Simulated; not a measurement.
## Single-point calculation, with input and output: C

- system: C (12 atoms in the cell)
- method: DFT PBE, scalar-relativistic, plane waves, PAW, no spin polarisation

The structure derives from an entry of the Crystallography Open Database. It belongs to a series of runs on one base structure; here: the crystal above the cut slid by 0.1667 of the vector 1 a1 + 1 a2 (4.368 Å). Figures and captions count atoms from 1; the log counts them from 0 in places.

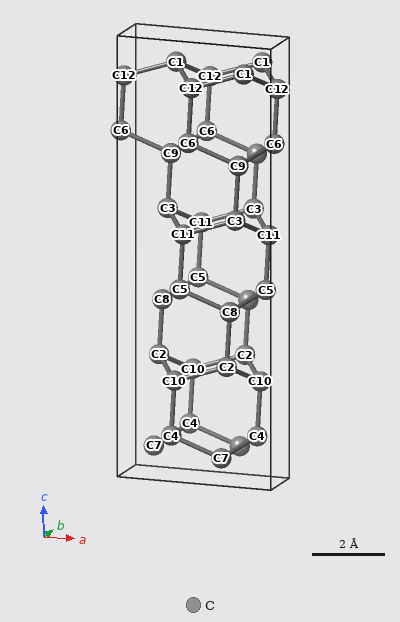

Figure 1. The input geometry (ball-and-stick view of the cell 2 times as large as that of the calculation, set on its symmetry axes, seen slightly off an axis; atoms are numbered from 1 in the order of the input). An atom can appear more than once, as a periodic image. Near neighbours in the periodic cell (some may lie outside the picture): C has 4 C at 1.54 to 1.71 Å.

## Input file
```yaml
crystal:
  lattice:
    - [-2.5220988435, 0.0, 0.0]
    - [-1.2610494218, -2.1842016693, 0.0]
    - [-0.6306508158, -0.3641064183, 12.3558]
  atoms:
    - { symbol: C, position: [0.1770465267, 0.1770465267, 0.9375333333] }
    - { symbol: C, position: [0.28817986, 0.28817986, 0.2708666667] }
    - { symbol: C, position: [0.2326131933, 0.2326131933, 0.6042] }
    - { symbol: C, position: [0.6492965267, 0.6492965267, 0.1042] }
    - { symbol: C, position: [0.59372986, 0.59372986, 0.4375333333] }
    - { symbol: C, position: [0.5381631933, 0.5381631933, 0.7708666667] }
    - { symbol: C, position: [0.3229090267, 0.3229090267, 0.0625333333] }
    - { symbol: C, position: [0.26734236, 0.26734236, 0.3958666667] }
    - { symbol: C, position: [0.2117756933, 0.2117756933, 0.7292] }
    - { symbol: C, position: [0.6284590267, 0.6284590267, 0.2292] }
    - { symbol: C, position: [0.57289236, 0.57289236, 0.5625333333] }
    - { symbol: C, position: [0.5173256933, 0.5173256933, 0.8958666667] }
basis:
  ecutwfc: 420
kpoints:
  mp_grid: { grid: [10, 10, 2] }
hamiltonian:
  xc: pbe
scf:
  occupations: { method: gaussian, width: 0.05 }
output:
  forces: true
  stress: true
  eigenvalues: true
  write_density: true
  write_potential: true
  elf: true
  volumetric_format: npy
```

Command:
```bash
dft run input.yaml --threads 2 --pin off --max-ram 5120MiB --backend cpu --events-out ev --progress --plain --runs-dir out
```

## Log
```
Engine: dft, aarch64-unknown-linux-gnu
Pseudopotentials: kind: paw
Pseudopotential: C, paw, valence charge 4, recommended cutoff 420 eV (normal), C.paw
Functional definition: PBE
  parameter kappa = 0.804
  parameter beta = 0.06672455060314922
  exchange = pbe_x(kappa = kappa, mu = beta*pi^2/3)
  correlation = pbe_c(beta = beta)
Crystal: 12 atoms, lattice volume = 68.065 Å³
Basis set: ecut = 420 eV, 1347 PW (Γ), exchange–correlation on 36×36×180 points (8 copies of the dense FFT grid, shifted against one another)
Bands: 36, of which v1, the nominal top of the filled ones, is band 24 counted from 1 (23 counted from 0)
Symmetry: 2 space group operations
Space group: Cm (ITA 8), of the structure as read, at distance tolerance 4.1e-5 Å
k-points: 62 of 200 (time reversal used)
Non-local potential: C, projectors of the file, l = 0: 2, l = 1: 2, l = 2: 1
PAW form: soft (Blöchl's): semilocal exchange-correlation on the pseudo side does not see the compensation charge
PAW one-centre angular grid: C, 110 points (default); XC on 64 Gauss nodes
Initial density: superposition of atomic densities (neutral atoms: chi_scale 0, normalization atom), corrected by the library's trained network
Initial wavefunctions: pseudopotential atomic-orbital guess
Functional: x = pbe(κ = 0.804, μ = 0.2195149727645171), c = pbe(β = 0.06672455060314922)
SCF iter   1: F=—  HF=-3007.404903 eV  |F-HF|=—  |Δ(HF+E_count)|=         —  Δρ=5.52e-3  dr2=1.69e-2  ethr=1.77e-3  ⟨swp⟩=6.2  Hψ=9850  notcnv=0  defer=113
preconditioner: auto → none  [insulator: Δε(μ)=2.491 eV  Ē_g=16.697 eV  σ=0.050 eV  W_gap=1.00  n_scr=10 (ndim 8)  ℏωp=31.2 eV  f_vac=0.000  D(μ)=0.00/eV (n_scr^D=0)  ε∞_Penn≈4.5]
SCF iter   2: F=—  HF=-3007.402236 eV  |F-HF|=—  |Δ(HF+E_count)|=   2.67e-3  Δρ=2.29e-3  dr2=2.47e-3  ethr=3.51e-5  ⟨swp⟩=2.4  Hψ=4070  notcnv=0  defer=178
SCF iter   3: F=—  HF=-3007.402255 eV  |F-HF|=—  |Δ(HF+E_count)|=   1.91e-5  Δρ=4.78e-4  dr2=1.32e-4  ethr=5.15e-6  ⟨swp⟩=2.6  Hψ=3077  notcnv=0  defer=178
SCF iter   4: F=—  HF=-3007.402258 eV  |F-HF|=—  |Δ(HF+E_count)|=   2.65e-6  Δρ=1.23e-4  dr2=1.22e-5  ethr=2.75e-7  ⟨swp⟩=2.1  Hψ=2861  notcnv=0  defer=178
SCF iter   5: F=—  HF=-3007.402268 eV  |F-HF|=—  |Δ(HF+E_count)|=   1.03e-5  Δρ=3.71e-5  dr2=4.52e-7  ethr=2.54e-8  ⟨swp⟩=2.0  Hψ=2839  notcnv=0  defer=178
SCF iter   6: F=-3007.402268 eV  HF=-3007.402268 eV  |F-HF|=1.63e-8  |Δ(HF+E_count)|=   2.92e-8  Δρ=5.74e-6  dr2=2.34e-8  ethr=2.08e-10  ⟨swp⟩=15.3  Hψ=15097  notcnv=0
SCF 1 converged in 6 iterations: F = -3007.402268 eV  dr2 = 2.34e-8
  greatest PAW one-centre occupation: 0.646 electrons in one spin orbital (limit 2), on the C atom at site 3 (counted from 0), in its partial waves of l = 0
SCF converged after 6 iterations
Free energy (F): -3007.402268 eV
Harris-Foulkes:  -3007.402268 eV  (|F-HF|=1.63e-8)
Internal energy: -3007.402268 eV  (E = F + TS)
E sigma→0 (E₀):  -3007.402268 eV
Fermi energy:    15.007847 eV
--- Per-component energies (eV) ---
  E_band       = 211.474327
  E_kinetic    = 1105.791397
  E_local      = -729.277922  (includes V_loc(G=0)·N_el)
  E_nonlocal   = 320.168317
  E_hartree    = 159.734764
  E_xc         = -584.149444
  E_vxc        = -725.201215  (∫ρ·V_xc dr)
  E_paw        = -1190.290487  (= ΣΔE_a)
  E_vpaw       = -79.475869  (= ΣTr[D̂ρ^β])
  E_aug_tail   = 0.000110  (compensation charges beyond the density's cutoff)
  E_ewald      = -2089.379003
  E_smearing   = -0.000000  (= −TS)
  E_closure    = 0.000000  (closes the sum)
  Σ components = -3007.402268   (vs F -3007.402268, Δ=0.00e0)
--- Forces (eV/Å), atoms counted from 1 ---
  atom   1  C     -3.41123020    -1.96947467    -0.49154534
  atom   2  C      0.02732258     0.01577470     0.02750215
  atom   3  C     -0.02447394    -0.01413004     0.02417764
  atom   4  C     -0.18441382    -0.10647137    -0.00248581
  atom   5  C     -0.00132678    -0.00076602     0.03732322
  atom   6  C     -0.40673991    -0.23483140    -0.20401832
  atom   7  C      4.17920437     2.41286477     0.58653543
  atom   8  C      0.01363593     0.00787271    -0.02702665
  atom   9  C     -0.02856105    -0.01648973    -0.01328753
  atom  10  C      0.25031330     0.14451845     0.12718838
  atom  11  C     -0.00211956    -0.00122373    -0.03753007
  atom  12  C     -0.41162435    -0.23765143    -0.02684226
  max |Σ_I F_I| component: 1.34e-5 eV/Å
--- Stress (GPa, compression-positive) ---
       -9.056711      -3.720133      19.960067
       -3.720133      -4.761071      11.523950
       19.960069      11.523951      24.474993
  P = ⅓ Tr σ = 3.5524 GPa (35.524 kbar)
--- Band table (eV; the first three rows and the last of 62) ---
  k-point 0: bands = ["-8.1702", "-7.4096", "-7.3883", "-5.1701", "-5.0986", "-2.3515", "0.0150", "3.9660", "4.1859", "9.5750", "9.8341", "10.4168", "10.4553", "10.7914", "10.8791", "11.1390", "11.3206", "11.8819", "12.2420", "12.6149", "12.7453", "13.2521", "13.4719", "13.7691", "18.4652", "18.5298", "19.0702", "19.1559", "19.4773", "19.9163", "19.9993", "20.5783", "20.7419", "20.9737", "21.1492", "21.2306"]
  k-point 1: bands = ["-7.9898", "-7.9636", "-6.4686", "-6.4210", "-3.5837", "-3.5019", "1.4401", "1.6225", "6.7557", "7.0302", "10.4211", "10.4801", "10.6691", "10.7872", "11.1071", "11.4932", "11.8188", "11.9712", "12.0640", "12.3516", "12.9729", "13.1346", "13.3255", "13.3716", "18.5328", "18.6980", "18.8644", "19.0495", "19.7473", "19.8713", "20.0926", "20.4702", "20.8399", "20.9591", "21.1071", "21.1883"]
  k-point 2: bands = ["-7.9247", "-7.1830", "-7.1271", "-4.9580", "-4.8359", "-2.1338", "0.2449", "4.1115", "4.3962", "9.2162", "9.4580", "9.6202", "9.8146", "9.9589", "10.0425", "10.4262", "10.8026", "11.2002", "11.5598", "11.6071", "12.2621", "12.4646", "12.8913", "13.4592", "18.6215", "18.8701", "19.2781", "19.5836", "19.7913", "19.9940", "20.4904", "20.8057", "21.1790", "21.4654", "21.8482", "21.9477"]
  k-point 61: bands = ["-2.8672", "-2.6534", "-1.7829", "-1.3444", "-1.0088", "-0.7268", "0.3612", "0.5467", "1.4584", "1.4860", "2.8158", "3.1663", "5.3283", "6.1126", "7.1786", "7.2072", "7.8293", "8.4074", "8.4144", "8.4707", "8.7694", "10.1105", "10.2061", "10.8570", "16.3054", "18.0323", "18.0424", "19.3330", "19.3754", "20.6613", "20.7919", "21.1300", "21.5998", "22.4041", "22.6097", "22.6326"]
```

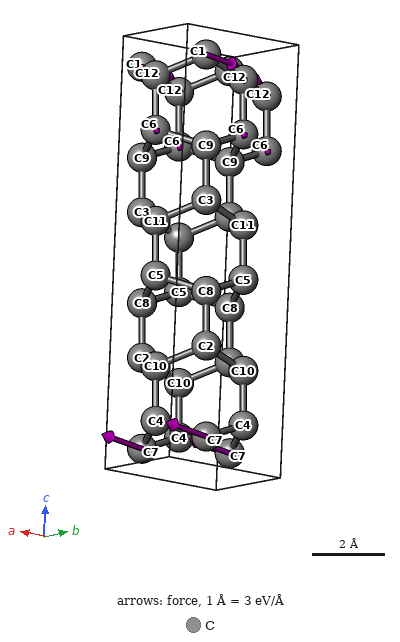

Figure 2. Forces on the atoms as pink arrows (ball-and-stick view of the cell 2 times as large as that of the calculation, set on its symmetry axes, seen at an oblique angle; atoms are numbered from 1 in the order of the input); the smallest are left out. The largest act on C7 (4.86 eV/Å); C1 (3.97 eV/Å). The geometry is not a stationary point of this energy.

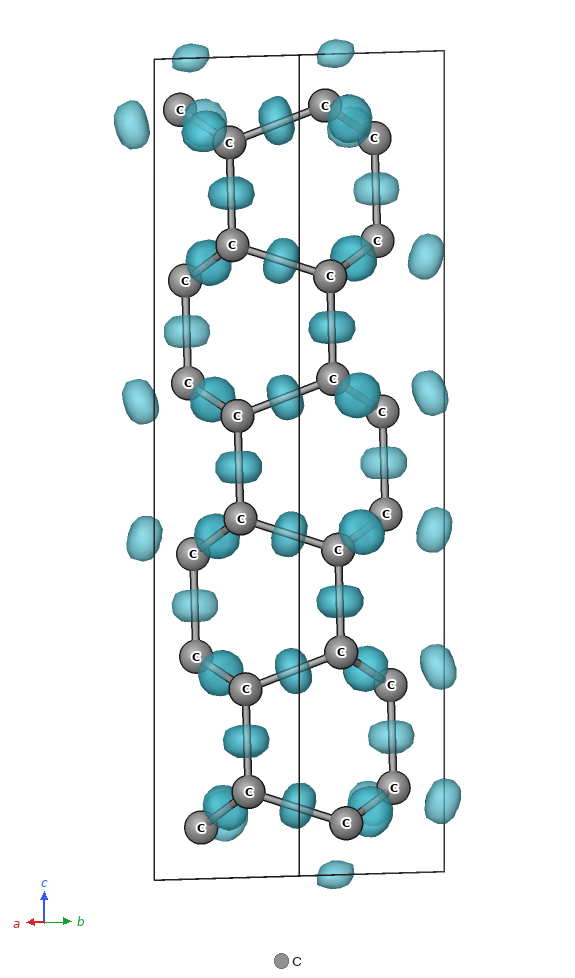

Figure 3. Isosurface of the ELF at 0.85 (cyan), seen along [110]. Core shells and regions of very low density are left out. Sticks mark near contacts. The outline is the cell set on symmetry axes. Core electrons are frozen (PAW), so the fields are smoothed inside the atomic spheres.

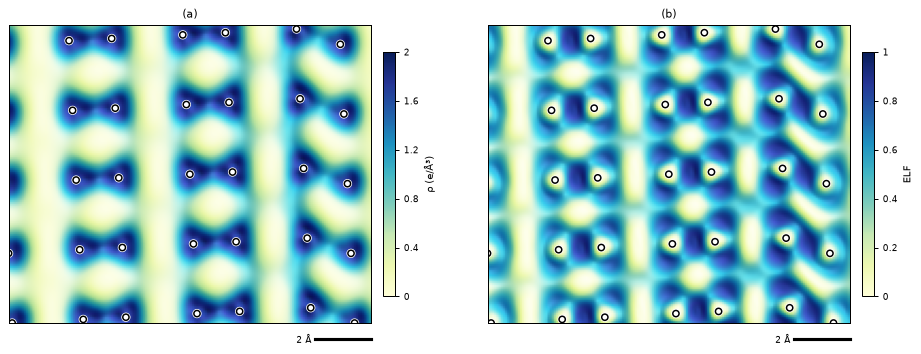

Figure 4. (a) valence pseudo-density; (b) electron localisation function on the (110) plane of the conventional cell. Circles mark the nuclei in the plane (C). The section cuts through C sites. C–C (1.54 Å): ρ is about 1.6 e/Å³ halfway; the ELF peaks at about 0.95 between the atoms (a covalent bond). Away from the nuclei the density in this plane falls to 0.13 e/Å³ at its lowest.

## Summary

```csv
quantity,value
outcome,converged
space group (tolerance 0.01 Å),Cm (8)
electrons treated,48
free energy,−3007.4023 eV
Fermi energy,15.008 eV
gap on the k-point mesh,2.48 eV
pressure,3.55 GPa
largest force (length of the vector),4.861 eV/Å
hardware,"2 threads of Arm Neoverse V2, 24 GiB of memory available, shared host"
wall time,6.6 s (CPU time 13 s)
peak memory,0.37 GiB
```
